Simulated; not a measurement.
# ZrN₃ (sextet): B2PLYP, RPA-PBE over vertical spin and charge gaps, def2-SVP

How well do these functionals follow the top wave-function level for ZrN₃ (sextet) over vertical spin and charge gaps?

The runs use an electronic-structure code, Gaussian basis; def2-SVP, all electrons in the functionals, frozen cores in the correlation of double hybrids and RPA.

To be run: B2PLYP, RPA-PBE, at charge 0, sextet; charge 0, quartet; charge 0, octet; charge 1, quintet; charge 1, septet.

7 further runs of the same task are left out: 2 for a known fault of the program, 5 set aside as unsound or not needed.

### Step 1. The geometry

The geometry is a PBE0/def2-TZVP stationary point (not a proven minimum). No spin-orbit coupling is included. Elements past krypton take def2 core potentials.

4 atoms, charge 0, spin multiplicity 6.

Atoms are counted from 1 here; the program's logs count them from 0.

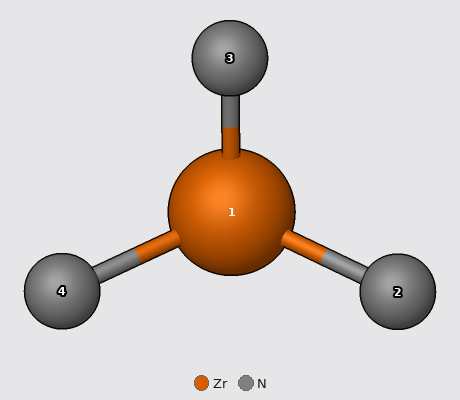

The structure; zirconium orange, nitrogen grey; atoms are numbered from 1 in the order of the file.

No dispersion term is added.

The geometry shown and the zero of energy belong to the point charge 0, sextet. The yardstick, UCCSD(T), and other wave-function levels (R restricted, U unrestricted, valence and pair active spaces) come from earlier runs.

### Step 2. B2PLYP, charge 0, sextet

Input file in.yaml:

```yaml
crystal:
  periodic: [false, false, false]
  atoms:
    - {symbol: Zr, position_ang: [-0.219466, -0.014999, 0.000000]}
    - {symbol: N, position_ang: [0.489678, -0.788028, -1.767087]}
    - {symbol: N, position_ang: [0.450003, 1.673741, 0.000000]}
    - {symbol: N, position_ang: [0.489677, -0.788027, 1.767088]}
basis:
  gaussian: {orbitals: def2-SVP}
magnetization: {spin_polarized: true, initial_magnetization: 5}
hamiltonian: {xc: {name: B2PLYP}}
correlation: {electrons: outside_noble_gas}
```

Launch:

```sh
> dft run in.yaml --threads 1 --pin off --events-out ev --progress --plain --max-ram 4096MiB --backend cpu
```

Log:

```text
Functional definition: B2PLYP
  name "B2PLYP"
  cite "Grimme, J. Chem. Phys. 124, 034108 (2006) doi:10.1063/1.2148954"
  cite "Becke, Phys. Rev. A 38, 3098 (1988) doi:10.1103/PhysRevA.38.3098"
  cite "Lee, Yang & Parr, Phys. Rev. B 37, 785 (1988) doi:10.1103/PhysRevB.37.785"
  parameter a = 0.53
  parameter c = 0.27
  exchange = (1 - a)*b88_x + a*exact_x
  correlation = (1 - c)*lyp_c + c*(mp2_os + mp2_ss)
750 factors; integrals over basis functions are off by at most 8.4e-4 eV
mean field evaluation 1: about -5711.9761 eV, gradient 4.9e1 eV
mean field evaluation 2: about -5712.1168 eV, gradient 4.9e1 eV
mean field evaluation 4: about -5721.6414 eV, gradient 1.9e1 eV
mean field evaluation 8: about -5724.2200 eV, gradient 1.9e0 eV
mean field evaluation 16: about -5724.4402 eV, gradient 2.9e-1 eV
mean field evaluation 32: about -5724.5038 eV, gradient 1.0e0 eV
mean field evaluation 64: about -5724.5135 eV, gradient 3.7e-3 eV
mean field evaluation 96: about -5724.8999 eV, gradient 7.1e-2 eV
mean field evaluation 128: about -5712.7608 eV, gradient 3.4e1 eV
mean field evaluation 160: about -5719.8672 eV, gradient 4.9e0 eV
mean field -5724.90007890 eV, -210.3861974231 hartree, gradient 1.2e-6 eV, S^2 8.939126; 10 other end points of the search recorded, 0 dependent functions left out
7 core orbitals not correlated: weight in the atoms' cores, before any rotation towards them, 0.972 or more for the frozen orbitals, at most 0.021 for the correlated occupied ones
reference -5724.90024110 eV, -210.3862033838 hartree; 12, 7 occupied and 54, 59 virtual orbitals, 750 factors
second order -15.78921541 eV of doubles, -0.00000000 eV of singles
Total energy: -5729.16332927 eV, -210.5428689841 hartree
```

It took 27 s on 1 thread of AMD EPYC 7R13, shared host.

From the report: ⟨S²⟩ of the determinant 8.939 (pure sextet: 8.75).

### Step 3. B2PLYP, charge 0, quartet

Edit in.yaml of step 2 so:

```diff
@@ -9,3 +9,3 @@
   gaussian: {orbitals: def2-SVP}
-magnetization: {spin_polarized: true, initial_magnetization: 5}
+magnetization: {spin_polarized: true, initial_magnetization: 3}
 hamiltonian: {xc: {name: B2PLYP}}
```

Launched as before.

Log (excerpt; [...] marks lines left out):

```text
Functional definition: B2PLYP
  name "B2PLYP"
  cite "Grimme, J. Chem. Phys. 124, 034108 (2006) doi:10.1063/1.2148954"
  cite "Becke, Phys. Rev. A 38, 3098 (1988) doi:10.1103/PhysRevA.38.3098"
  cite "Lee, Yang & Parr, Phys. Rev. B 37, 785 (1988) doi:10.1103/PhysRevB.37.785"
[...]
750 factors; integrals over basis functions are off by at most 8.4e-4 eV
[...]
mean field -5724.70649403 eV, -210.3790833103 hartree, gradient 2.4e-6 eV, S^2 4.705118; 19 other end points of the search recorded, 0 dependent functions left out
7 core orbitals not correlated: weight in the atoms' cores, before any rotation towards them, 0.977 or more for the frozen orbitals, at most 0.018 for the correlated occupied ones
reference -5724.70665218 eV, -210.3790891219 hartree; 11, 8 occupied and 55, 58 virtual orbitals, 750 factors
second order -15.96074435 eV of doubles, -0.00000000 eV of singles
Total energy: -5729.01605315 eV, -210.5374566867 hartree
```

It took 74 s on 1 thread of AMD EPYC 7R13, shared host.

From the report: ⟨S²⟩ of the determinant 4.705 (pure quartet: 3.75). The determinant is far from a pure spin state, so its energy mixes those of several spin states (harmless only where they are near-degenerate, as at dissociation).

From charge 0, sextet: +14.2 kJ/mol.

### Step 4. B2PLYP, charge 0, octet

Edit in.yaml of step 3 so:

```diff
@@ -9,3 +9,3 @@
   gaussian: {orbitals: def2-SVP}
-magnetization: {spin_polarized: true, initial_magnetization: 3}
+magnetization: {spin_polarized: true, initial_magnetization: 7}
 hamiltonian: {xc: {name: B2PLYP}}
```

Same command.

Log (excerpt; [...] marks lines left out):

```text
Functional definition: B2PLYP
  name "B2PLYP"
  cite "Grimme, J. Chem. Phys. 124, 034108 (2006) doi:10.1063/1.2148954"
  cite "Becke, Phys. Rev. A 38, 3098 (1988) doi:10.1103/PhysRevA.38.3098"
  cite "Lee, Yang & Parr, Phys. Rev. B 37, 785 (1988) doi:10.1103/PhysRevB.37.785"
[...]
750 factors; integrals over basis functions are off by at most 8.4e-4 eV
[...]
mean field -5722.74636988 eV, -210.3070500762 hartree, gradient 2.1e-6 eV, S^2 15.849094; 10 other end points of the search recorded, 0 dependent functions left out
7 core orbitals not correlated: weight in the atoms' cores, before any rotation towards them, 0.965 or more for the frozen orbitals, at most 0.026 for the correlated occupied ones
reference -5722.74652875 eV, -210.3070559146 hartree; 13, 6 occupied and 53, 60 virtual orbitals, 750 factors
second order -13.66214153 eV of doubles, -0.00000000 eV of singles
Total energy: -5726.43530696 eV, -210.4426160135 hartree
```

Run time: 47 s. Hardware: 1 thread of AMD EPYC 7R13, shared host.

From the report: ⟨S²⟩ of the determinant 15.849 (pure octet: 15.75).

From charge 0, sextet: +263.2 kJ/mol.

### Step 5. B2PLYP, charge 1, quintet

Edit in.yaml of step 4 so:

```diff
@@ -9,3 +9,4 @@
   gaussian: {orbitals: def2-SVP}
-magnetization: {spin_polarized: true, initial_magnetization: 7}
+total_charge: 1
+magnetization: {spin_polarized: true, initial_magnetization: 4}
 hamiltonian: {xc: {name: B2PLYP}}
```

Same command.

Log (excerpt; [...] marks lines left out):

```text
Functional definition: B2PLYP
  name "B2PLYP"
  cite "Grimme, J. Chem. Phys. 124, 034108 (2006) doi:10.1063/1.2148954"
  cite "Becke, Phys. Rev. A 38, 3098 (1988) doi:10.1103/PhysRevA.38.3098"
  cite "Lee, Yang & Parr, Phys. Rev. B 37, 785 (1988) doi:10.1103/PhysRevB.37.785"
[...]
750 factors; integrals over basis functions are off by at most 8.4e-4 eV
[...]
mean field -5716.01779195 eV, -210.0597793980 hartree, gradient 1.7e-6 eV, S^2 7.249576; 17 other end points of the search recorded, 0 dependent functions left out
7 core orbitals not correlated: weight in the atoms' cores, before any rotation towards them, 0.977 or more for the frozen orbitals, at most 0.018 for the correlated occupied ones
reference -5716.01797567 eV, -210.0597861496 hartree; 11, 7 occupied and 55, 59 virtual orbitals, 750 factors
second order -15.25984394 eV of doubles, -0.00000000 eV of singles
Total energy: -5720.13813353 eV, -210.2111991583 hartree
```

It took 74 s on 1 thread of AMD EPYC 7R13, shared host.

From the report: ⟨S²⟩ of the determinant 7.250 (pure quintet: 6.00). The determinant is far from a pure spin state, so its energy mixes those of several spin states (harmless only where they are near-degenerate, as at dissociation).

From charge 0, sextet: +870.8 kJ/mol.

### Step 6. B2PLYP, charge 1, septet

Edit in.yaml of step 5 so:

```diff
@@ -10,3 +10,3 @@
 total_charge: 1
-magnetization: {spin_polarized: true, initial_magnetization: 4}
+magnetization: {spin_polarized: true, initial_magnetization: 6}
 hamiltonian: {xc: {name: B2PLYP}}
```

Same command.

Log (excerpt; [...] marks lines left out):

```text
Functional definition: B2PLYP
  name "B2PLYP"
  cite "Grimme, J. Chem. Phys. 124, 034108 (2006) doi:10.1063/1.2148954"
  cite "Becke, Phys. Rev. A 38, 3098 (1988) doi:10.1103/PhysRevA.38.3098"
  cite "Lee, Yang & Parr, Phys. Rev. B 37, 785 (1988) doi:10.1103/PhysRevB.37.785"
[...]
750 factors; integrals over basis functions are off by at most 8.4e-4 eV
[...]
mean field -5716.39590309 eV, -210.0736747263 hartree, gradient 3.6e-6 eV, S^2 12.434937; 8 other end points of the search recorded, 0 dependent functions left out
7 core orbitals not correlated: weight in the atoms' cores, before any rotation towards them, 0.969 or more for the frozen orbitals, at most 0.023 for the correlated occupied ones
reference -5716.39608768 eV, -210.0736815099 hartree; 12, 6 occupied and 54, 60 virtual orbitals, 750 factors
second order -14.55332259 eV of doubles, -0.00000000 eV of singles
Total energy: -5720.32548478 eV, -210.2180841898 hartree
```

Wall time 24 s (1 thread of AMD EPYC 7R13, shared host).

From the report: ⟨S²⟩ of the determinant 12.435 (pure septet: 12.00).

From charge 0, sextet: +852.7 kJ/mol.

### Step 7. RPA-PBE, charge 0, sextet

Edit in.yaml of step 6 so:

```diff
@@ -9,5 +9,4 @@
   gaussian: {orbitals: def2-SVP}
-total_charge: 1
-magnetization: {spin_polarized: true, initial_magnetization: 6}
-hamiltonian: {xc: {name: B2PLYP}}
-correlation: {electrons: outside_noble_gas}
+magnetization: {spin_polarized: true, initial_magnetization: 5}
+hamiltonian: {xc: {name: PBE}}
+correlation: {method: rpa, electrons: outside_noble_gas}
```

Launched as before.

Log (excerpt; [...] marks lines left out):

```text
Functional definition: PBE
  name "PBE"
  cite "Perdew, Burke & Ernzerhof, Phys. Rev. Lett. 77, 3865 (1996) doi:10.1103/PhysRevLett.77.3865"
  parent pbe
[...]
750 factors; integrals over basis functions are off by at most 8.4e-4 eV
[...]
mean field -5733.74846536 eV, -210.7113696275 hartree, gradient 2.7e-6 eV, S^2 8.828848; 8 other end points of the search recorded, 0 dependent functions left out
7 core orbitals not correlated: weight in the atoms' cores, before any rotation towards them, 0.981 or more for the frozen orbitals, at most 0.015 for the correlated occupied ones
reference -5697.18387302 eV, -209.3676456436 hartree; 12, 7 occupied and 54, 59 virtual orbitals, 750 factors
Total energy: -5721.06821895 eV, -210.2453791671 hartree
```

It took 26 s on 1 thread of AMD EPYC 7R13, shared host.

From the report: ⟨S²⟩ of the determinant 8.829 (pure sextet: 8.75).

### Step 8. RPA-PBE, charge 0, quartet

Edit in.yaml of step 7 so:

```diff
@@ -9,3 +9,3 @@
   gaussian: {orbitals: def2-SVP}
-magnetization: {spin_polarized: true, initial_magnetization: 5}
+magnetization: {spin_polarized: true, initial_magnetization: 3}
 hamiltonian: {xc: {name: PBE}}
```

The command is unchanged.

Log (excerpt; [...] marks lines left out):

```text
Functional definition: PBE
  name "PBE"
  cite "Perdew, Burke & Ernzerhof, Phys. Rev. Lett. 77, 3865 (1996) doi:10.1103/PhysRevLett.77.3865"
  parent pbe
[...]
750 factors; integrals over basis functions are off by at most 8.4e-4 eV
[...]
mean field -5733.60774507 eV, -210.7061982523 hartree, gradient 3.0e-6 eV, S^2 4.419955; 24 other end points of the search recorded, 0 dependent functions left out
7 core orbitals not correlated: weight in the atoms' cores, before any rotation towards them, 0.982 or more for the frozen orbitals, at most 0.013 for the correlated occupied ones
reference -5696.06008985 eV, -209.3263473737 hartree; 11, 8 occupied and 55, 58 virtual orbitals, 750 factors
Total energy: -5720.90530735 eV, -210.2393922763 hartree
```

Run time: 73 s. Hardware: 1 thread of AMD EPYC 7R13, shared host.

From the report: ⟨S²⟩ of the determinant 4.420 (pure quartet: 3.75). The determinant is far from a pure spin state, so its energy mixes those of several spin states (harmless only where they are near-degenerate, as at dissociation).

From charge 0, sextet: +15.7 kJ/mol.

### Step 9. RPA-PBE, charge 0, octet

Edit in.yaml of step 8 so:

```diff
@@ -9,3 +9,3 @@
   gaussian: {orbitals: def2-SVP}
-magnetization: {spin_polarized: true, initial_magnetization: 3}
+magnetization: {spin_polarized: true, initial_magnetization: 7}
 hamiltonian: {xc: {name: PBE}}
```

The command is unchanged.

Log (excerpt; [...] marks lines left out):

```text
Functional definition: PBE
  name "PBE"
  cite "Perdew, Burke & Ernzerhof, Phys. Rev. Lett. 77, 3865 (1996) doi:10.1103/PhysRevLett.77.3865"
  parent pbe
[...]
750 factors; integrals over basis functions are off by at most 8.4e-4 eV
[...]
mean field -5731.15408981 eV, -210.6160280849 hartree, gradient 7.4e-6 eV, S^2 15.794471; 8 other end points of the search recorded, 0 dependent functions left out
7 core orbitals not correlated: weight in the atoms' cores, before any rotation towards them, 0.977 or more for the frozen orbitals, at most 0.017 for the correlated occupied ones
reference -5696.49411684 eV, -209.3422975714 hartree; 13, 6 occupied and 53, 60 virtual orbitals, 750 factors
Total energy: -5718.76738504 eV, -210.1608250803 hartree
```

Run time: 20 s. Hardware: 1 thread of AMD EPYC 7R13, shared host.

From the report: ⟨S²⟩ of the determinant 15.794 (pure octet: 15.75).

From charge 0, sextet: +222.0 kJ/mol.

### Step 10. RPA-PBE, charge 1, quintet

Edit in.yaml of step 9 so:

```diff
@@ -9,3 +9,4 @@
   gaussian: {orbitals: def2-SVP}
-magnetization: {spin_polarized: true, initial_magnetization: 7}
+total_charge: 1
+magnetization: {spin_polarized: true, initial_magnetization: 4}
 hamiltonian: {xc: {name: PBE}}
```

Launched as before.

Log (excerpt; [...] marks lines left out):

```text
Functional definition: PBE
  name "PBE"
  cite "Perdew, Burke & Ernzerhof, Phys. Rev. Lett. 77, 3865 (1996) doi:10.1103/PhysRevLett.77.3865"
  parent pbe
[...]
750 factors; integrals over basis functions are off by at most 8.4e-4 eV
[...]
mean field -5724.40235571 eV, -210.3679064331 hartree, gradient 1.0e-9 eV, S^2 6.891488; 23 other end points of the search recorded, 0 dependent functions left out
7 core orbitals not correlated: weight in the atoms' cores, before any rotation towards them, 0.984 or more for the frozen orbitals, at most 0.011 for the correlated occupied ones
reference -5690.09069498 eV, -209.1069761585 hartree; 11, 7 occupied and 55, 59 virtual orbitals, 750 factors
Total energy: -5712.08539646 eV, -209.9152665292 hartree
```

Run time: 91 s. Hardware: 1 thread of AMD EPYC 7R13, shared host.

From the report: ⟨S²⟩ of the determinant 6.891 (pure quintet: 6.00). The determinant is far from a pure spin state, so its energy mixes those of several spin states (harmless only where they are near-degenerate, as at dissociation).

From charge 0, sextet: +866.7 kJ/mol.

### Step 11. RPA-PBE, charge 1, septet

Edit in.yaml of step 10 so:

```diff
@@ -10,3 +10,3 @@
 total_charge: 1
-magnetization: {spin_polarized: true, initial_magnetization: 4}
+magnetization: {spin_polarized: true, initial_magnetization: 6}
 hamiltonian: {xc: {name: PBE}}
```

The command is unchanged.

Log (excerpt; [...] marks lines left out):

```text
Functional definition: PBE
  name "PBE"
  cite "Perdew, Burke & Ernzerhof, Phys. Rev. Lett. 77, 3865 (1996) doi:10.1103/PhysRevLett.77.3865"
  parent pbe
[...]
750 factors; integrals over basis functions are off by at most 8.4e-4 eV
[...]
mean field -5724.61527704 eV, -210.3757311477 hartree, gradient 1.5e-6 eV, S^2 12.071475; 8 other end points of the search recorded, 0 dependent functions left out
7 core orbitals not correlated: weight in the atoms' cores, before any rotation towards them, 0.986 or more for the frozen orbitals, at most 0.014 for the correlated occupied ones
reference -5690.66811731 eV, -209.1281960377 hartree; 12, 6 occupied and 54, 60 virtual orbitals, 750 factors
Total energy: -5712.31454578 eV, -209.9236876114 hartree
```

Wall time 21 s (1 thread of AMD EPYC 7R13, shared host).

From the report: ⟨S²⟩ of the determinant 12.071 (pure septet: 12.00).

From charge 0, sextet: +844.6 kJ/mol.

### Step 12. Against the wave-function levels

No level is safe as a reference over these points; UCCSD(T) serves as a yardstick only. It comes from earlier runs at the same points. Energies in kJ/mol, counted from charge 0, sextet; blanks weren't run or aren't comparable.

```csv
level,sextet to quartet,sextet to octet,ionisation to the quintet cation,ionisation to the septet cation
UCCSD(T),27.3,244.4,829.3,806.2
B2PLYP,14.2,263.2,870.8,852.7
RPA-PBE,15.7,222.0,866.7,844.6
```

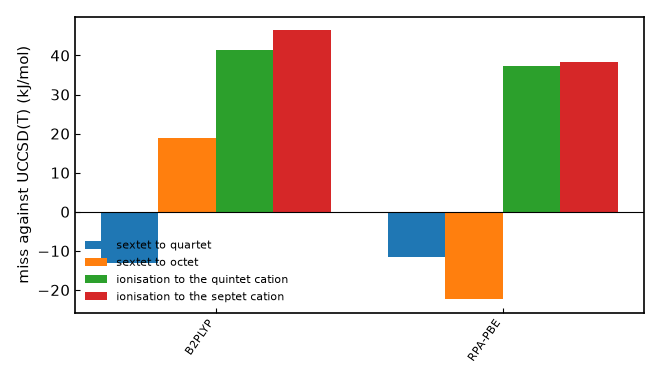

Misses of the gaps against UCCSD(T).

Largest miss and mean time a point (UCCSD(T) took 4.8 min a point; shared hosts):

```csv
level,largest miss (kJ/mol),where,time a point
B2PLYP,+46.5,ionisation to the septet cation,49 s
RPA-PBE,+38.4,ionisation to the septet cation,46 s
```

### Step 13. What came out

| quantity | value |
| --- | --- |
| sextet to quartet, UCCSD(T) | 27.3 kJ/mol |
| sextet to octet, UCCSD(T) | 244.4 kJ/mol |
| ionisation to the quintet cation, UCCSD(T) | 829.3 kJ/mol |
| ionisation to the septet cation, UCCSD(T) | 806.2 kJ/mol |
| largest miss, B2PLYP | +46.5 kJ/mol (ionisation to the septet cation) |
| largest miss, RPA-PBE | +38.4 kJ/mol (ionisation to the septet cation) |

What this shows: Of the functionals, RPA-PBE keep the smallest largest miss at the points compared (at most 38.4 kJ/mol) and B2PLYP strays most (46.5 kJ/mol, at ionisation to the septet cation). B2PLYP, RPA-PBE clearly break the spin symmetry at some points (⟨S²⟩ up to 1.25 above the pure value), so energy there is bought with a mixed spin. Functionals and the yardstick converge differently with the basis, so part of each miss in def2-SVP is the basis. The yardstick itself may be off where one determinant is a poor start.
